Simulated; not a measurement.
# Geometry relaxation, with input and output: HfN (part 1 of 2)

- system: HfN (Fm-3m, 2 atoms in the cell)
- method: DFT PBE, scalar-relativistic, plane waves, PAW, no spin polarisation

The structure derives from an entry of the Crystallography Open Database. It belongs to a series of runs on one base structure; here: relaxed at -1 GPa. Figures and captions count atoms from 1; the log counts them from 0 in places.

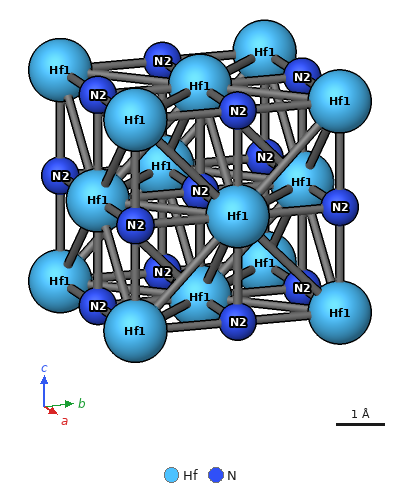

**Figure 1.** The structure as given in the input (ball-and-stick view of the cell 4 times as large as that of the calculation, set on its symmetry axes, seen slightly off an axis; atoms are numbered from 1 in the order of the input).

### Input file
```yaml
crystal:
  lattice:
    - [0.0, 2.2743602375, 2.2743602375]
    - [2.2743602375, 0.0, 2.2743602375]
    - [2.2743602375, 2.2743602375, 0.0]
  atoms:
    - { symbol: Hf, position: [0.0, 0.0, 0.0] }
    - { symbol: "N", position: [0.5, 0.5, 0.5] }
basis:
  ecutwfc: 420
kpoints:
  mp_grid: { grid: [16, 16, 16] }
hamiltonian:
  xc: pbe
scf:
  occupations: { method: fermi_dirac, width: 0.15 }
output:
  forces: true
  stress: true
  eigenvalues: true
  write_density: true
  write_potential: true
  elf: true
  volumetric_format: npy
relax:
  adjacent_minimum: "off"
  f_tol: 0.001
  max_steps: 60
  cell: { stress_tol: 0.02, p_target: -1.0 }
```

Run on 1 thread of Intel Xeon (Sapphire Rapids), 176 GiB of memory available, shared host.

Command:
```bash
dft run input.yaml --threads 1 --pin off --max-ram 3072MiB --backend cpu --events-out ev --progress --plain --runs-dir out
```

### Log
```
Engine: dft, x86_64-unknown-linux-gnu
Pseudopotentials: kind: paw
Pseudopotential: Hf, paw, valence charge 26, recommended cutoff 420 eV (normal), Hf.paw
Pseudopotential: N, paw, valence charge 5, recommended cutoff 420 eV (normal), N.paw
Functional definition: PBE
  parameter kappa = 0.804
  parameter beta = 0.06672455060314922
  exchange = pbe_x(kappa = kappa, mu = beta*pi^2/3)
  correlation = pbe_c(beta = beta)
Crystal: 2 atoms, lattice volume = 23.529 Å³
Basis set: ecut = 420 eV, 459 PW (Γ), exchange–correlation on 48×48×48 points (8 copies of the dense FFT grid, shifted against one another)
Bands: 20, of which v1, the nominal top of the filled ones, is band 16 counted from 1 (15 counted from 0)
Symmetry: 48 space group operations
Space group: Fm-3m (ITA 225), of the structure as read, at distance tolerance 2.9e-5 Å
k-points: 145 of 4096
Non-local potential: Hf, projectors of the file, l = 0: 3, l = 1: 2, l = 2: 2, l = 3: 3
Non-local potential: N, projectors of the file, l = 0: 2, l = 1: 2, l = 2: 1
PAW form: soft (Blöchl's): semilocal exchange-correlation on the pseudo side does not see the compensation charge
PAW one-centre angular grid: Hf, 590 points (default); XC on 64 Gauss nodes
PAW one-centre angular grid: N, 110 points (default); XC on 64 Gauss nodes
Initial density: superposition of atomic densities (neutral atoms: chi_scale 0, normalization atom), corrected by the library's trained network
Initial wavefunctions: pseudopotential atomic-orbital guess
Functional: x = pbe(κ = 0.804, μ = 0.2195149727645171), c = pbe(β = 0.06672455060314922)
SCF iter   1: F=—  HF=-16108.713947 eV  |F-HF|=—  |Δ(HF+E_count)|=         —  Δρ=5.72e-3  dr2=9.54e-3  ethr=1.77e-3  ⟨swp⟩=4.7  Hψ=11764  notcnv=0
preconditioner: auto → Kerker (q_TF=auto, 2.857 Å⁻¹)  [metal: Δε(μ)=0.010 eV  Ē_g=18.930 eV  σ=0.150 eV  W_gap=0.02  n_scr=14 (ndim 8)  ℏωp=41.2 eV  f_vac=0.000  D(μ)=0.60/eV (n_scr^D=0)]
SCF iter   2: F=—  HF=-16108.711547 eV  |F-HF|=—  |Δ(HF+E_count)|=   2.40e-3  Δρ=1.35e-3  dr2=4.52e-4  ethr=3.08e-5  ⟨swp⟩=1.8  Hψ=4333  notcnv=0
SCF iter   3: F=—  HF=-16108.711407 eV  |F-HF|=—  |Δ(HF+E_count)|=   1.39e-4  Δρ=7.44e-4  dr2=8.84e-5  ethr=1.46e-6  ⟨swp⟩=2.4  Hψ=4590  notcnv=0
SCF iter   4: F=—  HF=-16108.711394 eV  |F-HF|=—  |Δ(HF+E_count)|=   1.39e-5  Δρ=3.54e-4  dr2=1.24e-5  ethr=2.85e-7  ⟨swp⟩=2.0  Hψ=5173  notcnv=0
SCF iter   5: F=—  HF=-16108.711381 eV  |F-HF|=—  |Δ(HF+E_count)|=   1.28e-5  Δρ=7.63e-5  dr2=6.05e-7  ethr=4.01e-8  ⟨swp⟩=3.3  Hψ=6271  notcnv=0
SCF iter   6: F=-16108.711381 eV  HF=-16108.711381 eV  |F-HF|=1.86e-8  |Δ(HF+E_count)|=   1.77e-7  Δρ=8.14e-6  dr2=7.49e-9  ethr=3.23e-10  ⟨swp⟩=10.1  Hψ=23367  notcnv=0
SCF 1 converged in 6 iterations: F = -16108.711381 eV  dr2 = 7.49e-9
  Residual-converged pass: ⟨swp⟩=1.0  Hψ=3485  notcnv=0  max |occ|·‖R‖ = 7.1e-9 eV (tolerance 1.0e-8 eV)  dr2=7.49e-9  dr2_onsite=3.09e-8  max |Δocc| = 8.0e-11
  greatest PAW one-centre occupation: 0.998 electrons in one spin orbital (limit 2), on the Hf atom at site 0 (counted from 0), in its partial waves of l = 0
relax step   1: F+E_penalty+E_count = -16108.71138057 eV  Δ(F+E_penalty+E_count) = +0.000e0 eV  max|allowed force component| = 7.864e-30 eV/Å  Δτ_max = 0.0000 Å  P = +0.002 GPa  Ω = 23.529 Å³  (6 SCF iters, dr2 threshold 1.00e-7 eV, accepted)
Crystal: 2 atoms, lattice volume = 23.668 Å³
Initial density: handed on by an earlier stage of this run
Initial wavefunctions: those handed on with the density
iter 1 solved again at ethr=5.01e-7 eV; its pass at ethr=3.10e-3 eV (dr2=1.55e-4 eV) is discarded
SCF iter   1: F=—  HF=-16108.710340 eV  |F-HF|=—  |Δ(HF+E_count)|=         —  Δρ=7.82e-4  dr2=1.44e-4  ethr=5.01e-7  ⟨swp⟩=2.0  Hψ=13933  notcnv=0
preconditioner: auto → Kerker (q_TF=auto, 2.854 Å⁻¹)  [metal: Δε(μ)=0.006 eV  Ē_g=18.927 eV  σ=0.150 eV  W_gap=0.01  n_scr=14 (ndim 8)  ℏωp=41.1 eV  f_vac=0.000  D(μ)=0.60/eV (n_scr^D=0)]
SCF iter   2: F=—  HF=-16108.710303 eV  |F-HF|=—  |Δ(HF+E_count)|=   3.65e-5  Δρ=1.83e-4  dr2=7.52e-6  ethr=4.64e-7  ⟨swp⟩=2.0  Hψ=3806  notcnv=0
SCF iter   3: F=—  HF=-16108.710303 eV  |F-HF|=—  |Δ(HF+E_count)|=   8.21e-8  Δρ=9.72e-5  dr2=2.02e-6  ethr=2.43e-8  ⟨swp⟩=2.0  Hψ=5039  notcnv=0
SCF iter   4: F=—  HF=-16108.710304 eV  |F-HF|=—  |Δ(HF+E_count)|=   2.54e-7  Δρ=5.67e-5  dr2=7.99e-7  ethr=6.51e-9  ⟨swp⟩=2.0  Hψ=4640  notcnv=0
SCF iter   5: F=-16108.710303 eV  HF=-16108.710303 eV  |F-HF|=3.75e-8  |Δ(HF+E_count)|=   4.04e-7  Δρ=1.02e-5  dr2=2.25e-8  ethr=6.45e-10  ⟨swp⟩=6.6  Hψ=20536  notcnv=0
SCF 2 converged in 5 iterations: F = -16108.710303 eV  dr2 = 2.25e-8
relax step   2: F+E_penalty+E_count = -16108.71030323 eV  Δ(F+E_penalty+E_count) = +1.077e-3 eV  max|allowed force component| = 4.799e-30 eV/Å  Δτ_max = 0.0000 Å  P = -1.536 GPa  Ω = 23.668 Å³  energy of the carried Pulay correction = -4.114e-4 eV  (5 SCF iters, dr2 threshold 2.00e-7 eV, accepted)
Crystal: 2 atoms, lattice volume = 23.619 Å³
iter 1 solved again at ethr=5.86e-8 eV; its pass at ethr=3.10e-3 eV (dr2=1.82e-5 eV) is discarded
SCF iter   1: F=—  HF=-16108.710839 eV  |F-HF|=—  |Δ(HF+E_count)|=         —  Δρ=2.69e-4  dr2=1.70e-5  ethr=5.86e-8  ⟨swp⟩=2.0  Hψ=13929  notcnv=0
preconditioner: auto → Kerker (q_TF=auto, 2.855 Å⁻¹)  [metal: Δε(μ)=0.002 eV  Ē_g=18.933 eV  σ=0.150 eV  W_gap=0.00  n_scr=14 (ndim 8)  ℏωp=41.1 eV  f_vac=0.000  D(μ)=0.60/eV (n_scr^D=0)]
SCF iter   2: F=—  HF=-16108.710831 eV  |F-HF|=—  |Δ(HF+E_count)|=   8.51e-6  Δρ=6.10e-5  dr2=7.91e-7  ethr=5.47e-8  ⟨swp⟩=2.0  Hψ=3814  notcnv=0
SCF iter   3: F=—  HF=-16108.710831 eV  |F-HF|=—  |Δ(HF+E_count)|=   1.39e-7  Δρ=3.24e-5  dr2=2.17e-7  ethr=6.45e-10  ⟨swp⟩=10.1  Hψ=24506  notcnv=0
SCF iter   4: F=-16108.710831 eV  HF=-16108.710831 eV  |F-HF|=1.20e-7  |Δ(HF+E_count)|=   7.04e-8  Δρ=2.01e-5  dr2=9.41e-8  ethr=6.45e-10  ⟨swp⟩=8.5  Hψ=19268  notcnv=0
SCF 3 converged in 4 iterations: F = -16108.710831 eV  dr2 = 9.41e-8
  Residual-converged pass: ⟨swp⟩=1.0  Hψ=3480  notcnv=0  max |occ|·‖R‖ = 7.0e-9 eV (tolerance 1.0e-8 eV)  dr2=9.41e-8  dr2_onsite=5.69e-8  max |Δocc| = 8.5e-11
relax step   3: F+E_penalty+E_count = -16108.71083107 eV  Δ(F+E_penalty+E_count) = -5.278e-4 eV  max|allowed force component| = 2.104e-30 eV/Å  Δτ_max = 0.0000 Å  P = -1.003 GPa  Ω = 23.619 Å³  energy of the carried Pulay correction = -2.677e-4 eV  (4 SCF iters, dr2 threshold 2.00e-7 eV, accepted)
Initial wavefunctions: pseudopotential atomic-orbital guess (no wavefunctions were taken with the density)
iter 1 solved again at ethr=6.03e-9 eV; its pass at ethr=3.10e-3 eV (dr2=1.87e-6 eV) is discarded
SCF iter   1: F=—  HF=-16108.711172 eV  |F-HF|=—  |Δ(HF+E_count)|=         —  Δρ=3.15e-5  dr2=1.16e-7  ethr=6.03e-9  ⟨swp⟩=4.0  Hψ=22192  notcnv=0
preconditioner: auto → Kerker (q_TF=auto, 2.855 Å⁻¹)  [metal: Δε(μ)=0.002 eV  Ē_g=18.934 eV  σ=0.150 eV  W_gap=0.00  n_scr=14 (ndim 8)  ℏωp=41.1 eV  f_vac=0.000  D(μ)=0.60/eV (n_scr^D=0)]
SCF iter   2: F=—  HF=-16108.711167 eV  |F-HF|=—  |Δ(HF+E_count)|=   4.94e-6  Δρ=1.69e-5  dr2=3.82e-8  ethr=3.75e-10  ⟨swp⟩=2.4  Hψ=5037  notcnv=0
SCF iter   3: F=—  HF=-16108.711167 eV  |F-HF|=—  |Δ(HF+E_count)|=   6.50e-9  Δρ=6.13e-6  dr2=8.80e-9  ethr=1.23e-10  ⟨swp⟩=2.2  Hψ=4650  notcnv=0
SCF iter   4: F=—  HF=-16108.711167 eV  |F-HF|=—  |Δ(HF+E_count)|=   4.37e-9  Δρ=2.41e-6  dr2=1.16e-9  ethr=2.84e-11  ⟨swp⟩=2.0  Hψ=5172  notcnv=0
SCF iter   5: F=—  HF=-16108.711167 eV  |F-HF|=—  |Δ(HF+E_count)|=  4.51e-10  Δρ=1.20e-6  dr2=2.25e-10  ethr=3.75e-12  ⟨swp⟩=2.0  Hψ=4751  notcnv=0
SCF iter   6: F=—  HF=-16108.711167 eV  |F-HF|=—  |Δ(HF+E_count)|=    0.00e0  Δρ=2.29e-7  dr2=6.63e-12  ethr=1.00e-12  ⟨swp⟩=2.0  Hψ=4923  notcnv=0
SCF iter   7: F=-16108.711167 eV  HF=-16108.711167 eV  |F-HF|=9.09e-12  |Δ(HF+E_count)|=  3.64e-12  Δρ=5.93e-8  dr2=5.10e-13  ethr=1.00e-12  ⟨swp⟩=5.8  Hψ=13384  notcnv=0
SCF 4 converged in 7 iterations: F = -16108.711167 eV  dr2 = 5.10e-13
relax step   4: F+E_penalty+E_count = -16108.71116738 eV  Δ(F+E_penalty+E_count) = -3.363e-4 eV  max|allowed force component| = 4.240e-30 eV/Å  Δτ_max = 0.0000 Å  P = -0.991 GPa  Ω = 23.619 Å³  stress off target by 9.09e-3 GPa  SCF on the basis re-selected at this cell (its energy is not comparable with the rows above)  (7 SCF iters)
```

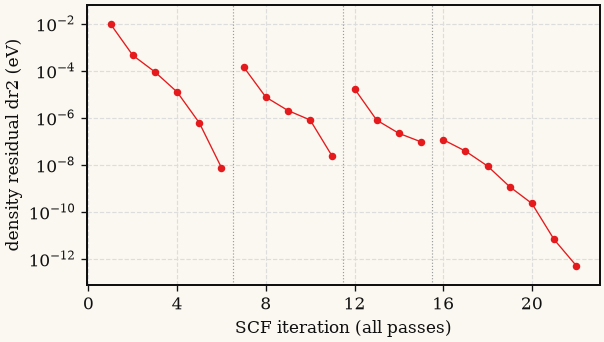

**Figure 2.** Convergence of the self-consistent field: density residual dr2 against the SCF iteration. The dotted lines part the SCF passes of the relaxation: geometry steps, rejected trials and re-solves on a re-selected basis. The passes take 6, 5, 4 and 7 iterations.

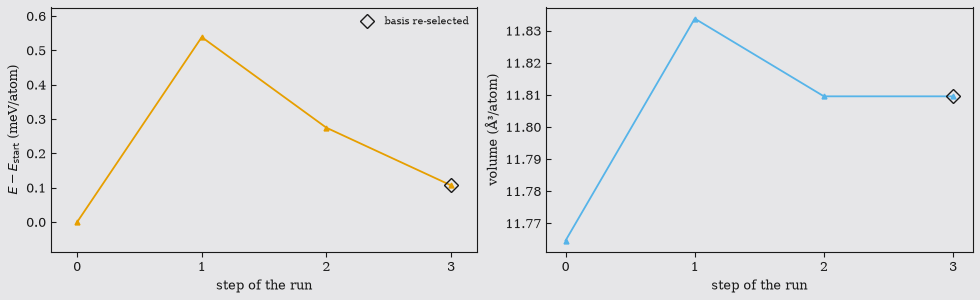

**Figure 3.** Progress of the relaxation, step by step (the first geometry is step 0 here and step 1 in the log). No atom moves by more than 0.005 Å relative to the cell. The energy rises by 0.3 meV per atom in 2 geometry steps. With the target pressure of -1 GPa, the enthalpy E + pV changes by next to nothing (0.0 meV per atom). All forces vanish by symmetry, so only the cell relaxes. The pressure goes from 0.00 to −0.99 GPa. A last SCF at the same geometry on a re-selected plane-wave basis shifts the energy by −0.2 meV per atom.

```
basis re-selected at this cell: Δ(F+E_penalty+E_count) = -3.363e-4 eV, ΔP = +0.012 GPa vs the last step (what re-selecting the basis moved, of the pressure what is left beyond the Pulay correction that the steps carried, after the strain that the cell walked since its last selection, with what the two solves' SCF thresholds leave and, on support functions, any second-order correction that the steps lacked; it is no measure of the basis error at this ecutwfc). This SCF's stress stands 9.09e-3 GPa from its target on what of the cell is left free (relax.cell.stress_tol is 2.00e-2 GPa) and its largest allowed force component is 4.24e-30 eV/Å (relax.f_tol is 1.00e-3 eV/Å): within both
SCF converged after 7 iterations
Free energy (F): -16108.711167 eV
Harris-Foulkes:  -16108.711167 eV  (|F-HF|=9.09e-12)
Internal energy: -16108.666294 eV  (E = F + TS)
E sigma→0 (E₀):  -16108.688731 eV
Entropy (-TS):   -0.044874 eV (-22.437 meV/atom)
Fermi energy:    23.319673 eV
```

The PBE cell relaxation behind this (2 atoms in its input) needed 24 s of wall time on one thread of Intel Xeon Platinum 8488C (Sapphire Rapids). The machine was shared, and the program was a development build.
